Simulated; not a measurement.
# ZnGa2S4 (P-42m): Ga_i (8-fold void), q = +3

Aim: the structure, spin and electronic states of Ga_i (8-fold void) in ZnGa2S4 (P-42m) with charge +3. The model is a cell of 56 host atoms with 1 Ga put in.

Main program and level: unnamed code; plane-wave PAW DFT, PBEsol; relaxation and single points of a defect supercell at fixed charge in a uniform background.

### Step 1. The starting structure

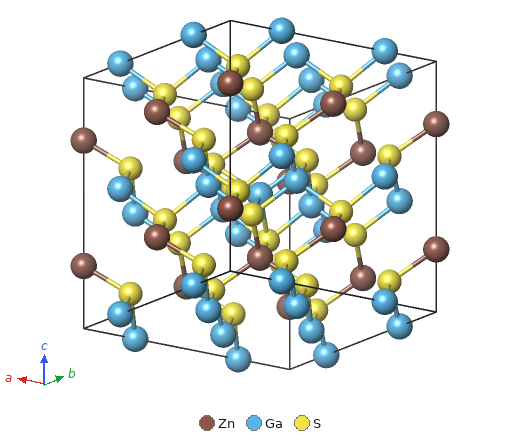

The cell as given, from a free direction (zinc brown, gallium blue, sulfur yellow). Some periodic images of atoms are drawn too.

The cell holds 57 atoms: 8 Zn, 17 Ga and 32 S. Cell: a = 10.316 Å, b = 10.316 Å, c = 10.649 Å, α = 90.0°, β = 90.0°, γ = 90.0°. It derives from ZnGa2S4 (space group P-42m). Nearest the centre at fractional (0.000, 1.000, 0.250): Ga57 at 0.00 Å, S20 at 2.38 Å, S5 at 2.38 Å, S35 at 2.38 Å, S46 at 2.38 Å, Ga16 at 2.58 Å, Ga31 at 2.58 Å, Ga3 at 2.58 Å. The cell carries charge +3.

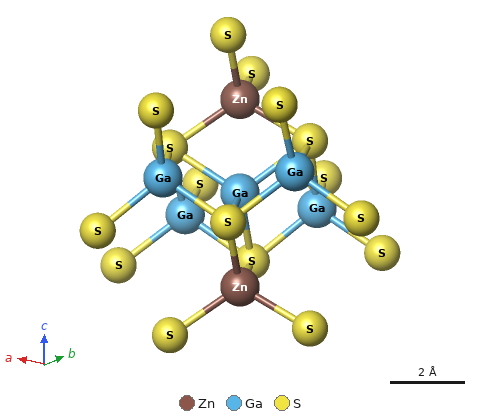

The atoms within 5 Å of the centre.

As a file:

```xyz
57
Lattice="10.3158 0.0000 0.0000 0.0000 10.3158 0.0000 0.0000 0.0000 10.6494" Properties=species:S:1:pos:R:3 pbc="T T T"
Zn    0.0000    0.0000    0.0000
Ga    0.0000    2.5790    2.6623
Ga    2.5790    0.0000    2.6623
S     3.7887    3.7887    1.2783
S     1.3692    1.3692    1.2783
S     1.3692    3.7887    4.0464
S     3.7887    1.3692    4.0464
Zn    0.0000    0.0000    5.3247
Ga    0.0000    2.5790    7.9870
Ga    2.5790    0.0000    7.9870
S     3.7887    3.7887    6.6030
S     1.3692    1.3692    6.6030
S     1.3692    3.7887    9.3710
S     3.7887    1.3692    9.3710
Zn    0.0000    5.1579    0.0000
Ga    0.0000    7.7369    2.6623
Ga    2.5790    5.1579    2.6623
S     3.7887    8.9466    1.2783
S     1.3692    6.5271    1.2783
S     1.3692    8.9466    4.0464
S     3.7887    6.5271    4.0464
Zn    0.0000    5.1579    5.3247
Ga    0.0000    7.7369    7.9870
Ga    2.5790    5.1579    7.9870
S     3.7887    8.9466    6.6030
S     1.3692    6.5271    6.6030
S     1.3692    8.9466    9.3710
S     3.7887    6.5271    9.3710
Zn    5.1579    0.0000    0.0000
Ga    5.1579    2.5790    2.6623
Ga    7.7369    0.0000    2.6623
S     8.9466    3.7887    1.2783
S     6.5271    1.3692    1.2783
S     6.5271    3.7887    4.0464
S     8.9466    1.3692    4.0464
Zn    5.1579    0.0000    5.3247
Ga    5.1579    2.5790    7.9870
Ga    7.7369    0.0000    7.9870
S     8.9466    3.7887    6.6030
S     6.5271    1.3692    6.6030
S     6.5271    3.7887    9.3710
S     8.9466    1.3692    9.3710
Zn    5.1579    5.1579    0.0000
Ga    5.1579    7.7369    2.6623
Ga    7.7369    5.1579    2.6623
S     8.9466    8.9466    1.2783
S     6.5271    6.5271    1.2783
S     6.5271    8.9466    4.0464
S     8.9466    6.5271    4.0464
Zn    5.1579    5.1579    5.3247
Ga    5.1579    7.7369    7.9870
Ga    7.7369    5.1579    7.9870
S     8.9466    8.9466    6.6030
S     6.5271    6.5271    6.6030
S     6.5271    8.9466    9.3710
S     8.9466    6.5271    9.3710
Ga    0.0000   10.3158    2.6623
```

Screening for the image-charge correction: ε∞ = (6.37, 6.37, 6.30), ε0 = (9.81, 9.81, 9.20), computed on the host (DFPT, PBEsol).

The cell's shortest repeat is 10.3 Å.

### Step 2. Geometry, PBEsol

Random displacements of about 0.05 Å break the site symmetry at the start, so that the relaxation can reach a distorted minimum if there is one. Forces are taken at one point at (¼, ¼, ¼). The cell holds 3 electrons fewer than the neutral one, with a uniform background that keeps it neutral on the whole.

The input, qp3.relax/input.yaml:

```yaml
crystal:
  lattice:
    - [5.15790127, 0.0, 0.0]
    - [0.0, 5.15790127, 0.0]
    - [0.0, 0.0, 5.32468089]
  atoms:
    - { symbol: Zn, position: [0.0, 0.0, 0.0] }
    - { symbol: Ga, position: [0.0, 0.5, 0.5] }
    - { symbol: Ga, position: [0.5, 0.0, 0.5] }
    - { symbol: S, position: [0.73454701, 0.73454701, 0.24007607] }
    - { symbol: S, position: [0.26545299, 0.26545299, 0.24007607] }
    - { symbol: S, position: [0.26545299, 0.73454701, 0.75992393] }
    - { symbol: S, position: [0.73454701, 0.26545299, 0.75992393] }
  supercell: [2, 2, 2]
  defects: [{ interstitial: { symbol: Ga, position: [0.0, 1.0, 0.25] } }]
total_charge: 3
basis:
  ecutwfc: 420
  xc_grid: 2
hamiltonian:
  xc: pbesol
kpoints:
  mp_grid: { grid: [1, 1, 1], shift: [0.25, 0.25, 0.25] }
scf:
  occupations: { method: fixed }
  max_iter: 60
output:
  forces: true
  charged_corrections: { epsilon: [6.37, 6.37, 6.3], static_epsilon: [9.81, 9.81, 9.2] }
relax:
  f_tol: 0.02
  max_steps: 80
  random_displacement: { amplitude: 0.05, seed: 8794 }
checkpoint:
  write: "../qp3.relax.run"
  compress: false
  write_wavefunctions: true
  write_every: 100000
```

Launch:

```
$ dft run input.yaml --threads 4 --pin off --max-ram 6594MiB --backend cpu --events-out ev --progress --plain --runs-dir out
```

Numbers of over 12 decimals in the logs are rounded to 6 here.

The log of the run:

```text
[... repeated set-up lines and file paths are left out, and long positions are rounded to six places ...]
Engine: dft, x86_64-unknown-linux-gnu
Pseudopotentials: kind: paw
Pseudopotential: Zn, paw, valence charge 12, recommended cutoff 420 eV (normal), Zn.paw
Pseudopotential: Ga, paw, valence charge 13, recommended cutoff 420 eV (normal), Ga.paw
Pseudopotential: S, paw, valence charge 6, recommended cutoff 420 eV (normal), S.paw
Functional definition: PBEsol
  exchange = pbesol_x
  correlation = pbesol_c
Crystal: 57 atoms, lattice volume = 1133.260 Å³
Basis set: ecut = 420 eV, 22207 PW (Γ), exchange–correlation on 144×144×144 points (8 copies of the dense FFT grid, shifted against one another)
Bands: 310, of which v1, the nominal top of the filled ones, is band 253 counted from 1 (252 counted from 0)
Symmetry: 1 space group operations
k-points: 1
Non-local potential: Zn, projectors of the file, l = 0: 2, l = 1: 2, l = 2: 3, l = 3: 1
Non-local potential: Ga, projectors of the file, l = 0: 2, l = 1: 2, l = 2: 3, l = 3: 1
Non-local potential: S, projectors of the file, l = 0: 2, l = 1: 2, l = 2: 2
PAW form: soft (Blöchl's): semilocal exchange-correlation on the pseudo side does not see the compensation charge
PAW frozen core: Zn, regenerated for the run's functional, and the local potential with it (the file was generated under x = pbe(κ = 0.804, μ = 0.219515), c = pbe(β = 0.066725))
PAW frozen core: Ga, regenerated for the run's functional, and the local potential with it (the file was generated under x = pbe(κ = 0.804, μ = 0.219515), c = pbe(β = 0.066725))
PAW frozen core: S, regenerated for the run's functional, and the local potential with it (the file was generated under x = pbe(κ = 0.804, μ = 0.219515), c = pbe(β = 0.066725))
PAW one-centre angular grid: Zn, 590 points (default); XC on 64 Gauss nodes
PAW one-centre angular grid: Ga, 590 points (default); XC on 64 Gauss nodes
PAW one-centre angular grid: S, 110 points (default); XC on 64 Gauss nodes
Initial density: superposition of atomic densities (neutral atoms scaled as one to the charged cell's electrons: chi_scale 0, normalization atom), corrected by the library's trained network
Initial wavefunctions: pseudopotential atomic-orbital guess
Functional: x = pbesol(κ = 0.804, μ = 0.123457), c = pbesol(β = 0.046)
SCF iter   1: F=—  HF=-118257.947190 eV  |F-HF|=—  |Δ(HF+E_count)|=         —  Δρ=2.09e-2  dr2=5.48e0  ethr=1.77e-3  ⟨swp⟩=4.0  Hψ=988  notcnv=0  defer=54
preconditioner: auto → Resta (q_TF=auto, 2.385 Å⁻¹)  ε∞=4.4  [insulator: Δε(μ)=1.596 eV  Ē_g=13.456 eV  n_scr=252 (ndim 8)  ℏωp=24.8 eV  f_vac=0.008  ε∞_Penn≈4.4]
SCF iter   2: F=—  HF=-118256.289333 eV  |F-HF|=—  |Δ(HF+E_count)|=    1.66e0  Δρ=5.62e-3  dr2=5.45e-1  ethr=1.08e-3  ⟨swp⟩=2.0  Hψ=580  notcnv=0  defer=52
SCF iter   3: F=—  HF=-118256.014670 eV  |F-HF|=—  |Δ(HF+E_count)|=   2.75e-1  Δρ=3.92e-3  dr2=2.01e-1  ethr=1.08e-4  ⟨swp⟩=3.0  Hψ=590  notcnv=0  defer=55
SCF iter   4: F=—  HF=-118255.957569 eV  |F-HF|=—  |Δ(HF+E_count)|=   5.71e-2  Δρ=1.48e-3  dr2=1.89e-2  ethr=3.97e-5  ⟨swp⟩=3.0  Hψ=504  notcnv=0  defer=55
SCF iter   5: F=—  HF=-118255.964395 eV  |F-HF|=—  |Δ(HF+E_count)|=   6.83e-3  Δρ=7.01e-4  dr2=3.67e-3  ethr=3.73e-6  ⟨swp⟩=2.0  Hψ=593  notcnv=0  defer=55
SCF iter   6: F=—  HF=-118255.964560 eV  |F-HF|=—  |Δ(HF+E_count)|=   1.65e-4  Δρ=1.30e-4  dr2=2.30e-4  ethr=7.26e-7  ⟨swp⟩=2.0  Hψ=516  notcnv=0  defer=55
SCF iter   7: F=—  HF=-118255.964527 eV  |F-HF|=—  |Δ(HF+E_count)|=   3.27e-5  Δρ=6.70e-5  dr2=5.21e-5  ethr=4.54e-8  ⟨swp⟩=2.0  Hψ=507  notcnv=0  defer=55
SCF iter   8: F=—  HF=-118255.964563 eV  |F-HF|=—  |Δ(HF+E_count)|=   3.63e-5  Δρ=7.63e-5  dr2=4.31e-5  ethr=1.03e-8  ⟨swp⟩=2.0  Hψ=514  notcnv=0  defer=55
SCF iter   9: F=-118255.964545 eV  HF=-118255.964545 eV  |F-HF|=4.53e-8  |Δ(HF+E_count)|=   1.88e-5  Δρ=9.91e-6  dr2=1.40e-6  ethr=1.98e-9  ⟨swp⟩=3.0  Hψ=966  notcnv=0
SCF 1 converged in 9 iterations: F = -118255.964545 eV  dr2 = 1.40e-6
  greatest PAW one-centre occupation: 0.995 electrons in one spin orbital (limit 2), on the Ga atom at site 30 (counted from 0), in its partial waves of l = 2
relax step   1: F+E_penalty+E_count = -118255.96454460 eV  Δ(F+E_penalty+E_count) = +0.000e0 eV  max|allowed force component| = 4.161e0 eV/Å  Δτ_max = 0.0000 Å  (9 SCF iters, dr2 threshold 1.00e-5 eV, accepted)
[... the SCF cycles and remarks between the steps are left out from here to the last step ...]
relax step   2: F+E_penalty+E_count = -118258.69823517 eV  Δ(F+E_penalty+E_count) = -2.734e0 eV  max|allowed force component| = 1.855e0 eV/Å  Δτ_max = 0.1992 Å  (7 SCF iters, dr2 threshold 1.00e-4 eV, accepted)
relax step   3: F+E_penalty+E_count = -118259.69676783 eV  Δ(F+E_penalty+E_count) = -9.985e-1 eV  max|allowed force component| = 3.483e-1 eV/Å  Δτ_max = 0.1930 Å  (7 SCF iters, dr2 threshold 1.00e-4 eV, accepted)
relax step   4: F+E_penalty+E_count = -118259.67226091 eV  Δ(F+E_penalty+E_count) = +2.451e-2 eV  max|allowed force component| = 2.142e-1 eV/Å  Δτ_max = 0.1440 Å  (7 SCF iters, dr2 threshold 7.58e-6 eV, rejected (line search))
relax step   5: F+E_penalty+E_count = -118259.74918588 eV  Δ(F+E_penalty+E_count) = -5.242e-2 eV  max|allowed force component| = 4.393e-2 eV/Å  Δτ_max = 0.0689 Å  (9 SCF iters, accepted)
relax step   6: F+E_penalty+E_count = -118259.74571668 eV  Δ(F+E_penalty+E_count) = +3.469e-3 eV  max|allowed force component| = 5.144e-2 eV/Å  Δτ_max = 0.0476 Å  (8 SCF iters, rejected (line search))
SCF iter   1: F=—  HF=-118259.754853 eV  |F-HF|=—  |Δ(HF+E_count)|=         —  Δρ=1.40e-3  dr2=8.88e-3  ethr=2.18e-5  ⟨swp⟩=5.0  Hψ=630  notcnv=0  defer=55
SCF iter   2: F=—  HF=-118259.752518 eV  |F-HF|=—  |Δ(HF+E_count)|=   2.33e-3  Δρ=6.81e-4  dr2=2.05e-3  ethr=1.76e-6  ⟨swp⟩=2.0  Hψ=474  notcnv=0  defer=55
SCF iter   3: F=—  HF=-118259.752090 eV  |F-HF|=—  |Δ(HF+E_count)|=   4.29e-4  Δρ=7.79e-5  dr2=6.08e-5  ethr=4.04e-7  ⟨swp⟩=2.0  Hψ=488  notcnv=0  defer=54
SCF iter   4: F=—  HF=-118259.751987 eV  |F-HF|=—  |Δ(HF+E_count)|=   1.03e-4  Δρ=7.52e-5  dr2=3.99e-5  ethr=1.20e-8  ⟨swp⟩=2.0  Hψ=500  notcnv=0  defer=52
SCF iter   5: F=—  HF=-118259.751965 eV  |F-HF|=—  |Δ(HF+E_count)|=   2.19e-5  Δρ=1.81e-5  dr2=2.98e-6  ethr=7.88e-9  ⟨swp⟩=2.0  Hψ=393  notcnv=0  defer=52
SCF iter   6: F=—  HF=-118259.751964 eV  |F-HF|=—  |Δ(HF+E_count)|=   9.18e-7  Δρ=3.86e-6  dr2=2.34e-7  ethr=5.88e-10  ⟨swp⟩=2.0  Hψ=394  notcnv=0  defer=52
SCF iter   7: F=-118259.751964 eV  HF=-118259.751964 eV  |F-HF|=6.97e-8  |Δ(HF+E_count)|=   1.01e-7  Δρ=2.19e-6  dr2=4.62e-8  ethr=1.98e-11  ⟨swp⟩=4.0  Hψ=1068  notcnv=0
SCF 7 converged in 7 iterations: F = -118259.751964 eV  dr2 = 4.62e-8
relax step   7: F+E_penalty+E_count = -118259.75196416 eV  Δ(F+E_penalty+E_count) = -2.778e-3 eV  max|allowed force component| = 1.078e-2 eV/Å  Δτ_max = 0.0185 Å  (7 SCF iters, accepted)
NSCF: frozen V_eff on 1 k-points
the band table was solved once a step of the walk had ended and its energy, with any forces and stress, was formed, with the checks that follow a solve (1299 applications of the Hamiltonian). They found nothing against the state; [...]
SCF converged after 7 iterations
Free energy (F): -118259.751964 eV
Harris-Foulkes:  -118259.751964 eV  (|F-HF|=6.97e-8)
Internal energy: -118259.751964 eV  (E = F + TS)
E sigma→0 (E₀):  -118259.751964 eV
Fermi energy:    5.913351 eV
--- Per-component energies (eV) ---
  E_band       = -1218.847139
  E_kinetic    = 6394.223117
  E_local      = -57641.486420  (includes V_loc(G=0)·N_el)
  E_nonlocal   = 13111.258695
  E_hartree    = 25728.527546
  E_xc         = -5290.081860
  E_vxc        = -4158.548485  (∫ρ·V_xc dr)
  E_paw        = -66198.206166  (= ΣΔE_a)
  E_vpaw       = -10381.354441  (= ΣTr[D̂ρ^β])
  E_aug_tail   = -0.004877  (compensation charges beyond the density's cutoff)
  E_ewald      = -34387.013838
  E_core_change = 23.031840  (= ΣΔE_core)
  E_smearing   = -0.000000  (= −TS)
  E_closure    = 0.000000  (closes the sum)
  E_deformation_potential = 38.167419  (in the stress; not in F)
  Σ components = -118259.751964   (vs F -118259.751964, Δ=0.00e0)
--- Forces (eV/Å), atoms counted from 1 ---
  atom   1  Zn     0.00582094     0.00818401     0.00268969
  atom   2  Ga    -0.00076792    -0.00413945    -0.00082992
  atom   3  Ga    -0.00548541    -0.00038613    -0.00234406
  [... 1 atom left out ...]
  atom   5  S     -0.00514216    -0.00835583     0.00157329
  [... 2 atoms left out ...]
  atom   8  Zn     0.00848828     0.00656289     0.00758539
  [... 7 atoms left out ...]
  atom  16  Ga     0.00102912     0.00574068     0.00342705
  [... 3 atoms left out ...]
  atom  20  S     -0.00446557     0.00259643    -0.01078270
  [... 10 atoms left out ...]
  atom  31  Ga    -0.00097935    -0.00398539    -0.00025374
  [... 3 atoms left out ...]
  atom  35  S      0.00435491    -0.00067721    -0.01057552
  [... 10 atoms left out ...]
  atom  46  S     -0.00107722    -0.00051648     0.00386594
  [... 10 atoms left out ...]
  atom  57  Ga     0.00498243     0.00537453     0.00257221
  max |Σ_I F_I| component: 5.26e-5 eV/Å
--- Charged-cell corrections in eV (Makov–Payne, q = +3.000 e, ε = [9.810, 9.810, 9.200]) ---
  F (periodic)     = -118259.751964  (uncorrected; the corrections below are reported, never added to it)
  E_corr1          = +1.833917  (monopole, q²α_M/2ε̄L, of the cell on which ε is isotropic)
  F Makov-Payne    = -118257.918047  (F + E_corr1; no measured alignment; for a localised charge, not one spread in a band: unchecked)
  no potential alignment in this run, which stands beside a crystal: run the host's input off dft write-host-input, and read the two finished runs by dft place-levels (neither reads a slab, a wire or a sheet, whose cell leaves a vacuum)
--- Band table (eV) ---
  k-point 0: bands = ["-9.2671", "-9.2175", "-9.2114", "-9.0246", [... 302 left out ...] "12.0621", "12.1918", "12.2607", "12.2720"]
--- Relaxed structure (7 steps of the walk, 5 accepted, 0 SCFs on fresh bases) ---
  F+E_penalty+E_count = -118259.75196416 eV   max|allowed force component| = 1.078e-2 eV/Å
  atoms:
    - { symbol: Zn, position: [0.001280, 0.000990, -0.028020] }
    - { symbol: Ga, position: [-0.000169, 0.282387, 0.250642] }
    - { symbol: Ga, position: [0.282760, -0.000556, 0.250725] }
    [... 1 atom left out ...]
    - { symbol: S, position: [0.128328, 0.128000, 0.128586] }
    [... 2 atoms left out ...]
    - { symbol: Zn, position: [-0.000277, -0.000519, 0.531102] }
    [... 7 atoms left out ...]
    - { symbol: Ga, position: [-6.587760921563979e-5, 0.718186, 0.250882] }
    [... 3 atoms left out ...]
    - { symbol: S, position: [0.127674, 0.872011, 0.372826] }
    [... 10 atoms left out ...]
    - { symbol: Ga, position: [0.718616, -0.000342, 0.250939] }
    [... 3 atoms left out ...]
    - { symbol: S, position: [0.872366, 0.127283, 0.372796] }
    [... 10 atoms left out ...]
    - { symbol: S, position: [0.871111, 0.870745, 0.127670] }
    [... 10 atoms left out ...]
    - { symbol: Ga, position: [-0.000269, -0.000682, 0.249718] }
```

Elapsed: 87 s, on 4 threads of Intel Xeon Platinum 8488C (Sapphire Rapids), shared host; peak memory 2.2 GiB.

Relaxation path:

```
step  energy less that of the first step (eV)  largest force component (eV/Å)
   1                                   0.0000                          4.1605
   2                                  -2.7337                          1.8551
   3                                  -3.7322                          0.3483
   4                                  -3.7077                          0.2142
   5                                  -3.7846                          0.0439
   6                                  -3.7812                          0.0514
   7                                  -3.7874                          0.0108
```

Relaxation steps 4, 6 were tried and not accepted.

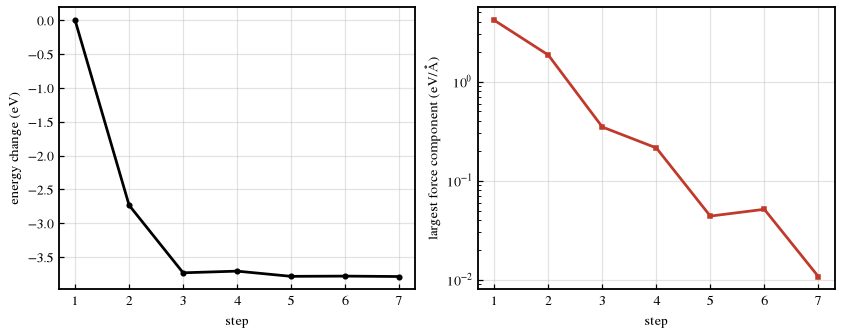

Energy and largest force along the relaxation.

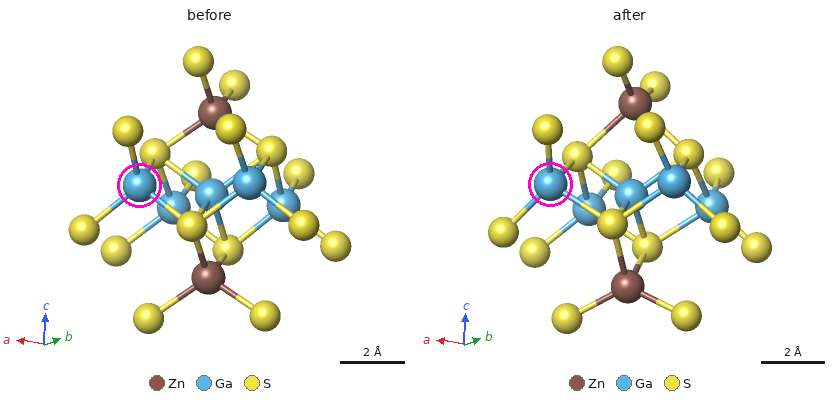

Before and after: the atoms that start within 5 Å of the centre. Ga3, which moves most, is ringed if it is among them.

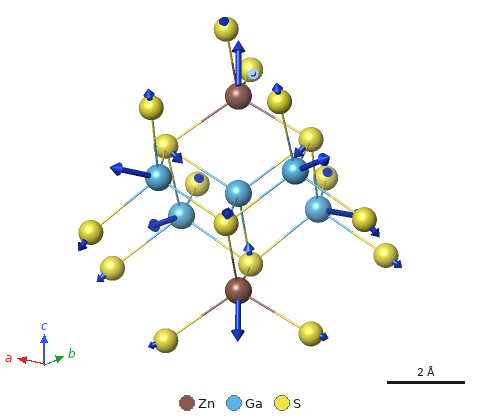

Displacements in the relaxation from the typed sites near the centre, exaggerated, the mean shift taken out; the longest in the cell stands for 0.34 Å.

The atoms that moved most (Å, from the sites as typed, ahead of the random displacement, the mean shift of all atoms taken out):

```
atom      dx      dy      dz  length
 Ga3   0.341   0.001   0.004   0.341
 Ga2   0.002   0.341   0.003   0.341
 Zn8   0.001   0.001   0.327   0.327
Ga16   0.003  -0.322   0.005   0.322
Ga31  -0.320   0.003   0.006   0.320
 Zn1   0.017   0.017  -0.303   0.303
 S35   0.056  -0.050  -0.080   0.110
 S20  -0.049   0.055  -0.080   0.109
```

The largest force component ends at 0.0108 eV/Å, within the tolerance of 0.02 eV/Å. The energy fell by 3.79 eV, counted from the randomly displaced start.

Neighbours of Ga57 at the end:

```
atom  distance (Å)
 S20         2.277
  S5         2.277
 S35         2.277
 S46         2.282
Ga31         2.900
Ga16         2.900
 Ga3         2.920
 Ga2         2.920
 Zn1         2.958
```

[end of part 1 of 2]

[Logs are printed without paths, hosts, clocks, repeated set-up lines and the standing remarks that a program may print on its own settings, such as how far it seeks lower states.]

[Hosts, paths, dates, database ids (printed as entryN), source tags and the programs' standing remarks are cut or masked in the printed files.]

[A defect's name tells the site on which it was built; relaxed atoms can leave that site.]

[For some hosts the program warned that the k-mesh of the response run may be too coarse for force constants and the static dielectric constant; such warnings are not shown here.]
